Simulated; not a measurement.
# Ti: relaxing cell and atoms

Aim: for Ti, one run (relaxing cell and atoms).

Method: DFT LDA, scalar-relativistic, plane waves, PAW.

**Experimental background.**

“Impact of oxygen ordering on titanium lattice parameters”, 2024, arxiv:2402.07147 reports, for a bulk crystal of Ti at 298 K: lattice constant a 2.9536 ± 0.0001 Å; lattice constant c 4.685 ± 0.0001 Å.

The runs below are set against these values where they give the same quantity.

### 1 The structure to begin with

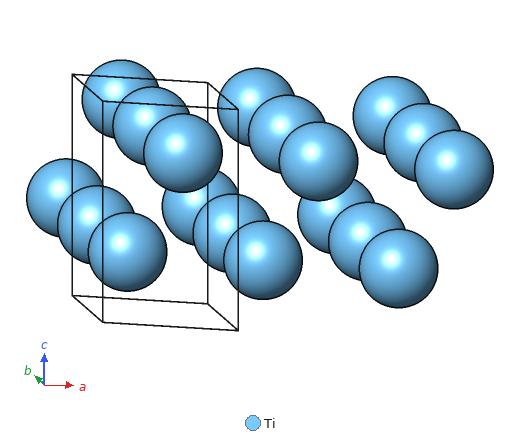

Start, viewed slightly off an axis; titanium blue. 3×3×1 cells are drawn.

Structure file:

```
Ti
1.0
     2.95000    0.00000    0.00000
    -1.47500    2.55477    0.00000
     0.00000    0.00000    4.68000
Ti
2
Direct
  0.33333 0.66667 0.25000
  0.66667 0.33333 0.75000
```

The structure rests on an entry of the Crystallography Open Database; cell or positions may have been set otherwise for this series.

### 2 Relaxing cell and atoms: Ti, no spin

File input.yaml:

```yaml
crystal:
  lattice:
    - [2.95, 0.0, 0.0]
    - [-1.475, 2.5547749412, 0.0]
    - [0.0, 0.0, 4.68]
  atoms:
    - { symbol: Ti, position: [0.3333333333, 0.6666666667, 0.25] }
    - { symbol: Ti, position: [0.6666666667, 0.3333333333, 0.75] }
scf:
  occupations: { method: methfessel_paxton, width: 0.1 }
output:
  forces: true
  stress: true
  eigenvalues: true
  write_density: true
  write_potential: true
  elf: true
  volumetric_format: npy
kpoints:
  mp_grid: { grid: [18, 18, 10] }
hamiltonian:
  xc: lda
relax:
  f_tol: 0.01
  adjacent_minimum: "off"
  cell: { stress_tol: 0.05 }
```

Launch:

```
dft run input.yaml --threads 1 --pin off --max-ram 3072MiB --backend cpu --events-out ev --progress --plain --runs-dir out
```

Log:

```text
Warning: RAYON_NUM_THREADS=1 ignored (pool sized by the plan → 1); use --threads N
Engine: dft, aarch64-unknown-linux-gnu
Pseudopotentials: kind: paw
Pseudopotential: Ti, paw, valence charge 12, recommended cutoff 420 eV (normal), Ti.paw
Functional definition: SPW92
  exchange = slater_x
  correlation = pw_c
Crystal: 2 atoms, lattice volume = 35.271 Å³
Basis set: ecut = 420 eV, 687 PW (Γ)
Bands: 16, of which v1, the nominal top of the filled ones, is band 12 counted from 1 (11 counted from 0)
Symmetry: 24 space group operations
Space group: P63/mmc (ITA 194), of the structure as read, at distance tolerance 3.3e-5 Å
k-points: 222 of 3240
Non-local potential: Ti, projectors of the file, l = 0: 3, l = 1: 2, l = 2: 3, l = 3: 1
PAW form: soft (Blöchl's): semilocal exchange-correlation on the pseudo side does not see the compensation charge
PAW frozen core: Ti, regenerated for the run's functional, and the local potential with it (the file was generated under x = pbe(κ = 0.804, μ = 0.2195149727645171), c = pbe(β = 0.06672455060314922))
PAW one-centre angular grid: Ti, 590 points (default); XC on 64 Gauss nodes
Initial density: superposition of atomic densities (neutral atoms: chi_scale 0, normalization atom), corrected by the library's trained network
Initial wavefunctions: pseudopotential atomic-orbital guess
Functional: x = slater, c = lda
SCF iter   1: F=—  HF=-4900.503794 eV  |F-HF|=—  |Δ(HF+E_count)|=         —  Δρ=6.84e-3  dr2=7.10e-3  ethr=1.77e-3  ⟨swp⟩=3.8  Hψ=14428  notcnv=0
preconditioner: auto → none  [metal: Δε(μ)=0.026 eV  Ē_g=2.763 eV  σ=0.100 eV  W_gap=0.22  n_scr=8 (ndim 8)  ℏωp=17.7 eV  f_vac=0.000  D(μ)=1.72/eV (n_scr^D=22)  sad-step TF]
SCF iter   2: F=—  HF=-4900.501988 eV  |F-HF|=—  |Δ(HF+E_count)|=   1.81e-3  S|Δr|=    0.00e0  Δρ=3.21e-3  dr2=1.42e-3  ethr=2.96e-5  ⟨swp⟩=1.3  Hψ=5680  notcnv=0
SCF iter   3: F=—  HF=-4900.501952 eV  |F-HF|=—  |Δ(HF+E_count)|=   3.66e-5  S|Δr|=    0.00e0  Δρ=4.89e-4  dr2=3.09e-5  ethr=5.90e-6  ⟨swp⟩=2.7  Hψ=5841  notcnv=0
SCF iter   4: F=—  HF=-4900.501960 eV  |F-HF|=—  |Δ(HF+E_count)|=   8.29e-6  S|Δr|=    0.00e0  Δρ=7.89e-5  dr2=1.95e-6  ethr=1.29e-7  ⟨swp⟩=2.3  Hψ=4925  notcnv=0
SCF iter   5: F=-4900.501959 eV  HF=-4900.501959 eV  |F-HF|=1.63e-8  |Δ(HF+E_count)|=   6.00e-7  S|Δr|=    0.00e0  Δρ=7.17e-6  dr2=1.22e-8  ethr=4.17e-10  ⟨swp⟩=4.8  Hψ=19998  notcnv=0
SCF 1 converged in 5 iterations: F = -4900.501959 eV  dr2 = 1.22e-8
relax step   1: F+E_penalty+E_count = -4900.50195933 eV  Δ(F+E_penalty+E_count) = +0.000e0 eV  max|allowed force component| = 8.327e-17 eV/Å  Δτ_max = 0.0000 Å  P = -9.857 GPa  Ω = 35.271 Å³  (5 SCF iters, dr2 threshold 1.00e-7 eV, accepted)
Crystal: 2 atoms, lattice volume = 30.432 Å³
Basis set: ecut = 420 eV, 603 PW (Γ)
Initial density: handed on by an earlier stage of this run
Initial wavefunctions: those handed on with the density
iter 1 solved again at ethr=3.66e-5 eV; its pass at ethr=3.10e-3 eV (dr2=8.77e-3 eV) is discarded
SCF iter   1: F=—  HF=-4900.560912 eV  |F-HF|=—  |Δ(HF+E_count)|=         —  Δρ=5.63e-3  dr2=9.08e-3  ethr=3.66e-5  ⟨swp⟩=1.0  Hψ=23748  notcnv=0
preconditioner: auto → none  [metal: Δε(μ)=0.014 eV  Ē_g=3.143 eV  σ=0.100 eV  W_gap=0.12  n_scr=8 (ndim 8)  ℏωp=19.0 eV  f_vac=0.000  D(μ)=1.80/eV (n_scr^D=22)]
SCF iter   2: F=—  HF=-4900.559972 eV  |F-HF|=—  |Δ(HF+E_count)|=   9.40e-4  S|Δr|=    0.00e0  Δρ=1.93e-3  dr2=4.49e-4  ethr=3.66e-5  ⟨swp⟩=2.6  Hψ=5728  notcnv=0
SCF iter   3: F=—  HF=-4900.560605 eV  |F-HF|=—  |Δ(HF+E_count)|=   6.32e-4  S|Δr|=    0.00e0  Δρ=5.44e-4  dr2=3.28e-5  ethr=1.87e-6  ⟨swp⟩=2.0  Hψ=4339  notcnv=0
SCF iter   4: F=—  HF=-4900.560717 eV  |F-HF|=—  |Δ(HF+E_count)|=   1.12e-4  S|Δr|=    0.00e0  Δρ=5.91e-5  dr2=9.73e-7  ethr=1.37e-7  ⟨swp⟩=2.0  Hψ=4396  notcnv=0
SCF iter   5: F=-4900.560717 eV  HF=-4900.560717 eV  |F-HF|=8.04e-9  |Δ(HF+E_count)|=   7.79e-8  S|Δr|=    0.00e0  Δρ=7.36e-6  dr2=9.62e-9  ethr=8.33e-10  ⟨swp⟩=8.1  Hψ=22315  notcnv=0
SCF 2 converged in 5 iterations: F = -4900.560717 eV  dr2 = 9.62e-9
relax step   2: F+E_penalty+E_count = -4900.56071688 eV  Δ(F+E_penalty+E_count) = -5.876e-2 eV  max|allowed force component| = 9.252e-17 eV/Å  Δτ_max = 0.0000 Å  P = +7.988 GPa  Ω = 30.432 Å³  energy of the carried Pulay correction = +1.098e-3 eV  (5 SCF iters, dr2 threshold 2.00e-7 eV, accepted)
Crystal: 2 atoms, lattice volume = 32.425 Å³
Basis set: ecut = 420 eV, 627 PW (Γ)
iter 1 solved again at ethr=5.77e-6 eV; its pass at ethr=3.10e-3 eV (dr2=1.38e-3 eV) is discarded
SCF iter   1: F=—  HF=-4900.602372 eV  |F-HF|=—  |Δ(HF+E_count)|=         —  Δρ=2.18e-3  dr2=1.44e-3  ethr=5.77e-6  ⟨swp⟩=1.1  Hψ=23543  notcnv=0
preconditioner: auto → none  [metal: Δε(μ)=0.003 eV  Ē_g=2.940 eV  σ=0.100 eV  W_gap=0.03  n_scr=8 (ndim 8)  ℏωp=18.4 eV  f_vac=0.000  D(μ)=1.80/eV (n_scr^D=22)]
SCF iter   2: F=—  HF=-4900.602390 eV  |F-HF|=—  |Δ(HF+E_count)|=   1.82e-5  S|Δr|=    0.00e0  Δρ=8.43e-4  dr2=8.93e-5  ethr=5.77e-6  ⟨swp⟩=2.1  Hψ=4657  notcnv=0
SCF iter   3: F=—  HF=-4900.602537 eV  |F-HF|=—  |Δ(HF+E_count)|=   1.47e-4  S|Δr|=    0.00e0  Δρ=2.07e-4  dr2=5.60e-6  ethr=3.72e-7  ⟨swp⟩=2.1  Hψ=4487  notcnv=0
SCF iter   4: F=-4900.602557 eV  HF=-4900.602557 eV  |F-HF|=7.41e-8  |Δ(HF+E_count)|=   2.04e-5  S|Δr|=    0.00e0  Δρ=2.50e-5  dr2=1.88e-7  ethr=8.33e-10  ⟨swp⟩=5.6  Hψ=21263  notcnv=0
SCF 3 converged in 4 iterations: F = -4900.602557 eV  dr2 = 1.88e-7
relax step   3: F+E_penalty+E_count = -4900.60255727 eV  Δ(F+E_penalty+E_count) = -4.184e-2 eV  max|allowed force component| = 1.388e-16 eV/Å  Δτ_max = 0.0000 Å  P = -0.804 GPa  Ω = 32.425 Å³  energy of the carried Pulay correction = +6.264e-4 eV  (4 SCF iters, dr2 threshold 2.00e-7 eV, accepted)
[... 8 lines left out ...]
relax step   4: F+E_penalty+E_count = -4900.60312551 eV  Δ(F+E_penalty+E_count) = -5.682e-4 eV  max|allowed force component| = 6.476e-17 eV/Å  Δτ_max = 0.0000 Å  P = -0.054 GPa  Ω = 32.233 Å³  energy of the carried Pulay correction = +6.705e-4 eV  (3 SCF iters, dr2 threshold 2.00e-7 eV, accepted)
[... 7 lines left out ...]
relax step   5: F+E_penalty+E_count = -4900.60313464 eV  Δ(F+E_penalty+E_count) = -9.127e-6 eV  max|allowed force component| = 5.274e-16 eV/Å  Δτ_max = 0.0000 Å  P = +0.001 GPa  Ω = 32.219 Å³  energy of the carried Pulay correction = +6.737e-4 eV  (3 SCF iters, dr2 threshold 3.11e-8 eV, accepted)
[... 8 lines left out ...]
relax step   6: F+E_penalty+E_count = -4900.60277941 eV  Δ(F+E_penalty+E_count) = +3.552e-4 eV  max|allowed force component| = 4.996e-16 eV/Å  Δτ_max = 0.0000 Å  P = -0.024 GPa  Ω = 32.219 Å³  stress off target by 5.18e-2 GPa  SCF on the basis re-selected at this cell (its energy is not comparable with the rows above)  (5 SCF iters)
[... 7 lines left out ...]
relax step   7: F+E_penalty+E_count = -4900.60278211 eV  Δ(F+E_penalty+E_count) = -2.705e-6 eV  max|allowed force component| = 1.480e-16 eV/Å  Δτ_max = 0.0000 Å  P = -0.000 GPa  Ω = 32.213 Å³  energy of the carried Pulay correction = +1.193e-6 eV  (2 SCF iters, dr2 threshold 6.71e-9 eV, accepted)
iter 1 solved again at ethr=3.39e-10 eV; its pass at ethr=3.10e-3 eV (dr2=8.14e-8 eV) is discarded
SCF iter   1: F=—  HF=-4900.602781 eV  |F-HF|=—  |Δ(HF+E_count)|=         —  Δρ=6.53e-6  dr2=4.37e-9  ethr=3.39e-10  ⟨swp⟩=3.1  Hψ=25192  notcnv=0
SCF iter   2: F=—  HF=-4900.602781 eV  |F-HF|=—  |Δ(HF+E_count)|=  4.47e-10  S|Δr|=    0.00e0  Δρ=3.06e-6  dr2=8.02e-10  ethr=1.82e-11  ⟨swp⟩=1.0  Hψ=3553  notcnv=0
SCF iter   3: F=-4900.602781 eV  HF=-4900.602781 eV  |F-HF|=1.82e-12  |Δ(HF+E_count)|=  5.31e-10  S|Δr|=    0.00e0  Δρ=1.58e-7  dr2=2.14e-12  ethr=1.00e-12  ⟨swp⟩=3.3  Hψ=14329  notcnv=0
SCF 8 converged in 3 iterations: F = -4900.602781 eV  dr2 = 2.14e-12
relax step   8: F+E_penalty+E_count = -4900.60278115 eV  Δ(F+E_penalty+E_count) = +9.653e-7 eV  max|allowed force component| = 9.252e-17 eV/Å  Δτ_max = 0.0000 Å  P = -0.000 GPa  Ω = 32.213 Å³  stress off target by 1.91e-3 GPa  SCF on the basis re-selected at this cell (its energy is not comparable with the rows above)  (3 SCF iters)
basis re-selected at this cell: Δ(F+E_penalty+E_count) = +9.653e-7 eV, ΔP = -0.000 GPa vs the last step (what re-selecting the basis moved, of the pressure what is left beyond the Pulay correction that the steps carried, after the strain that the cell walked since its last selection, with what the two solves' SCF thresholds leave and, on support functions, any second-order correction that the steps lacked; it is no measure of the basis error at this ecutwfc). This SCF's stress stands 1.91e-3 GPa from its target on what of the cell is left free (relax.cell.stress_tol is 5.00e-2 GPa) and its largest allowed force component is 9.25e-17 eV/Å (relax.f_tol is 1.00e-2 eV/Å): within both
SCF converged after 3 iterations
Stability not checked: this state was not tested for a lower state beside it, because cold or Methfessel-Paxton smearing, or corrected tetrahedra, fill the levels in a way that the test cannot read (fill_not_monotonic; see scf.lower_state_search)
Free energy (F): -4900.602781 eV
Harris-Foulkes:  -4900.602781 eV  (|F-HF|=1.82e-12)
Internal energy: -4900.603932 eV  (E = F + TS)
E sigma→0 (E₀):  -4900.603069 eV
Entropy (-TS):   0.001151 eV (0.575 meV/atom)
Fermi energy:    14.298220 eV
Step filling:    the computed levels leave a gap of 0.0025 eV = 0.0 smearing widths at the electron count; against every level under it full and every level over it empty, smearing changes F+E_penalty+E_count by +0.387 meV and its σ→0 estimate by +0.099 meV
--- Per-component energies (eV) ---
  E_band       = -285.927364
  E_kinetic    = 548.244928
  E_local      = -1550.254055  (includes V_loc(G=0)·N_el)
  E_nonlocal   = 24.426995
  E_hartree    = 640.241258
  E_xc         = -194.341686
  E_vxc        = -244.615291  (∫ρ·V_xc dr)
  E_paw        = -1998.512557  (= ΣΔE_a)
  E_vpaw       = -344.212642  (= ΣTr[D̂ρ^β])
  E_aug_tail   = 0.000205  (compensation charges beyond the density's cutoff)
  E_ewald      = -2371.060920
  E_core_change = 0.651901  (= ΣΔE_core)
  E_smearing   = 0.001151  (= −TS)
  E_closure    = -0.000000  (closes the sum)
  Σ components = -4900.602781   (vs F -4900.602781, Δ=0.00e0)
--- Forces (eV/Å), atoms counted from 1 ---
  atom   1  Ti    -0.00000000     0.00000000     0.00000000
  atom   2  Ti     0.00000000    -0.00000000    -0.00000000
  max |Σ_I F_I| component: 7.40e-17 eV/Å
--- Stress (GPa, compression-positive) ---
        0.000388       0.000000       0.000000
        0.000000       0.000388       0.000000
        0.000000       0.000000      -0.001907
  P = ⅓ Tr σ = -0.0004 GPa (-0.004 kbar)
--- Band table (eV; the first three rows and the last of 222) ---
  k-point 0: bands = ["-41.8432", "-41.6473", "-18.8586", "-18.0256", "-18.0256", "-17.9276", "-17.8953", "-17.8953", "8.0184", "11.4223", "15.0697", "15.0697", "15.2117", "15.3797", "15.6281", "15.6281"]
  k-point 1: bands = ["-41.8385", "-41.6522", "-18.8368", "-18.0224", "-18.0224", "-17.9516", "-17.8986", "-17.8986", "8.1094", "11.3966", "15.0215", "15.0215", "15.1601", "15.2050", "15.5754", "15.5754"]
  k-point 2: bands = ["-41.8248", "-41.6663", "-18.7734", "-18.0207", "-18.0133", "-18.0133", "-17.9079", "-17.9079", "8.3767", "11.2890", "14.8106", "14.9353", "14.9353", "15.0143", "15.4385", "15.4385"]
  k-point 221: bands = ["-41.6295", "-41.6295", "-18.6201", "-18.6201", "-18.3846", "-18.3846", "-18.0550", "-18.0550", "12.9520", "12.9520", "13.0844", "13.0844", "14.1372", "14.1372", "16.0640", "16.0640"]
--- Relaxed structure (6 steps of the walk, 6 accepted, 2 SCFs on fresh bases) ---
  F+E_penalty+E_count = -4900.60278115 eV   max|allowed force component| = 9.252e-17 eV/Å   (the final SCF, on the basis selected at the relaxed cell)
  cell:  # Å, volume = 32.2128 Å³
    - [2.8637649936716776, 3.4648597369367176e-34, 2.309906491291145e-34]
    - [-1.4318824968358388, 2.480093234988255, -2.8416952975064545e-18]
    - [3.6645296200564717e-34, -5.205599044343586e-18, 4.535479514939689]
  atoms:
    - { symbol: Ti, position: [0.3333333333333333, 0.6666666666666666, 0.25] }
    - { symbol: Ti, position: [0.6666666666666666, 0.3333333333333333, 0.7500000000000001] }
```

Wall time 52 s (1 thread of Arm Neoverse V1, shared host); peak memory 0.39 GiB.

Step by step:

```
step  E - E(step 1) (eV/cell)  largest force component (eV/Å)  pressure (GPa)  volume (Å³)
   1                   0.0000                          0.0000           -9.86        35.27
   2                  -0.0588                          0.0000            7.99        30.43
   3                  -0.1006                          0.0000           -0.80        32.42
   4                  -0.1012                          0.0000           -0.05        32.23
   5                  -0.1012                          0.0000            0.00        32.22
   6                  -0.1008                          0.0000           -0.02        32.22
   7                  -0.1008                          0.0000            0.00        32.21
   8                  -0.1008                          0.0000            0.00        32.21
```

Step 1 is the start. Steps 6, 8 each repeat the geometry before them on a plane-wave basis chosen anew, so the energy can jump there without any move.

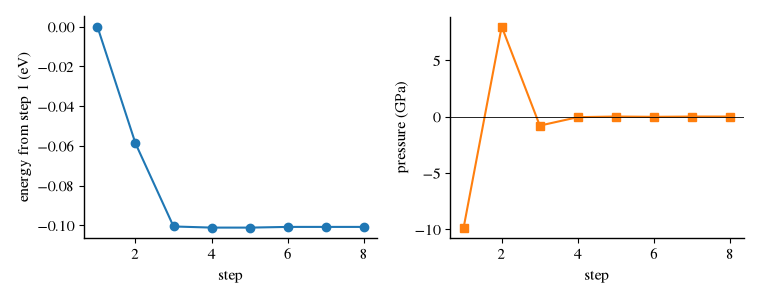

Energy and pressure along the relaxation.

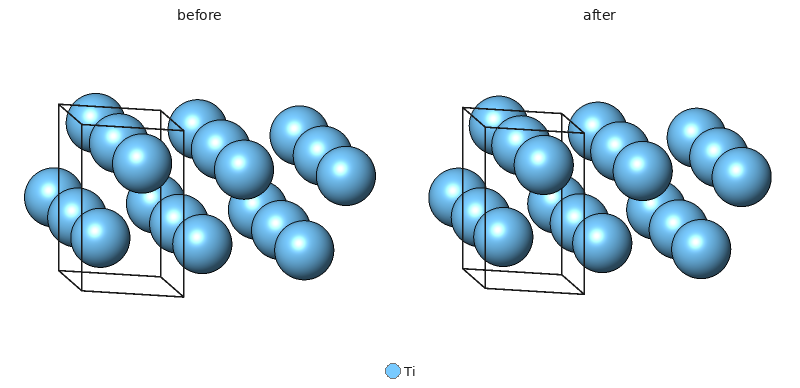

The structure before (left) and after (right) the relaxation, drawn at the same scale.

|  | before | after | change |
| --- | --- | --- | --- |
| a (Å) | 2.950 | 2.864 | -2.9 % |
| b (Å) | 2.950 | 2.864 | -2.9 % |
| c (Å) | 4.680 | 4.535 | -3.1 % |
| volume (Å³/atom) | 17.64 | 16.11 | -8.7 % |
| shortest distance (Å) | 2.894 | 2.806 | -3.0 % |
| space group (0.01 Å) | P6_3/mmc | P6_3/mmc | same |

Forces and stress were held to the start's 24 operations: a distortion of lower symmetry was not tested.

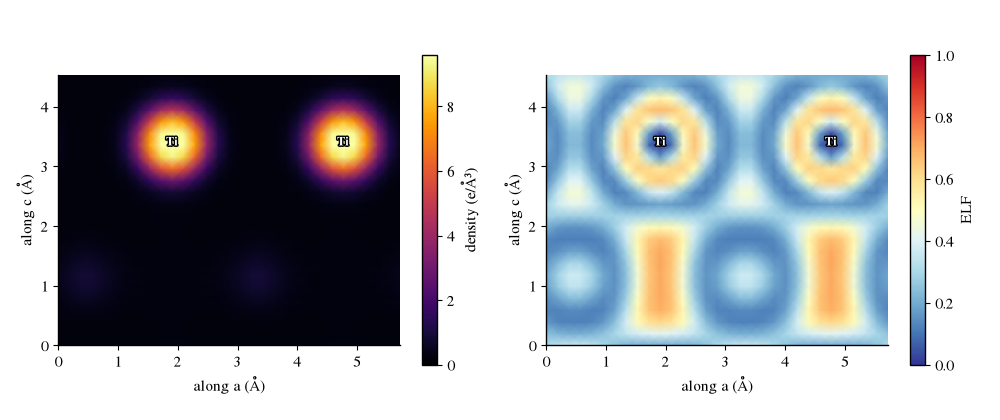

Density (left) and ELF (right) in a lattice plane of the grid's cell (edges 2.86 and 4.54 Å, at 0.333 of the third edge), which holds Ti. Only atoms in the plane are labelled. Both are smooth fields of the valence electrons: close to the nuclei they are not physical.

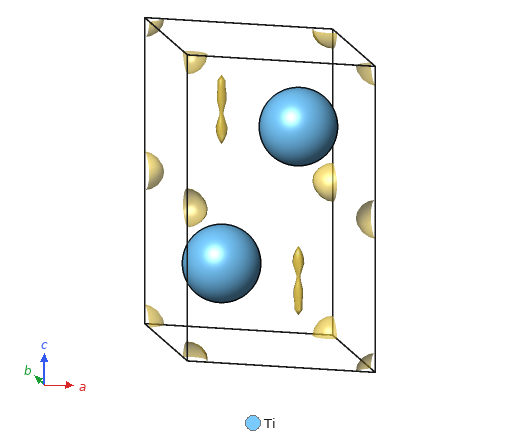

Surface of ELF = 0.70, drawn in one cell.

The highest ELF values outside the cores: 0.76 between the atoms, 2.0 Å from Ti.

### 3 Summary of results

| step | volume (Å³/atom) | pressure (GPa) | energy (eV) | gap on the mesh (eV) | time |
| --- | --- | --- | --- | --- | --- |
| 2 | 16.11 | 0.0 | -4900.603 | 0.00 | 52 s |

```
            quantity                                                                       value
relaxed cell, step 2  a = 2.864 Å, b = 2.864 Å, c = 4.535 Å, α = 90.00°, β = 90.00°, γ = 120.00°
```

What this shows: Against the measured lattice constant a of Ti, 2.9536 Å (298 K; “Impact of oxygen ordering on titanium lattice parameters”, 2024, arxiv:2402.07147), the calculated 2.864 Å is off by -3.0 %. 4 values of this kind are on record (2.9536 to 2.9646 Å); this one was drawn at random, colder ones first, those with a stated uncertainty first. Measured lattice constant c of Ti: 4.685 Å (298 K; “Impact of oxygen ordering on titanium lattice parameters”, 2024, arxiv:2402.07147). This calculation gives 4.535 Å (-3.2 %). 4 values of this kind are on record (4.685 to 4.7036 Å); this one was drawn at random, colder ones first, those with a stated uncertainty first. That is the cell relaxed with LDA, without thermal expansion or zero-point motion.
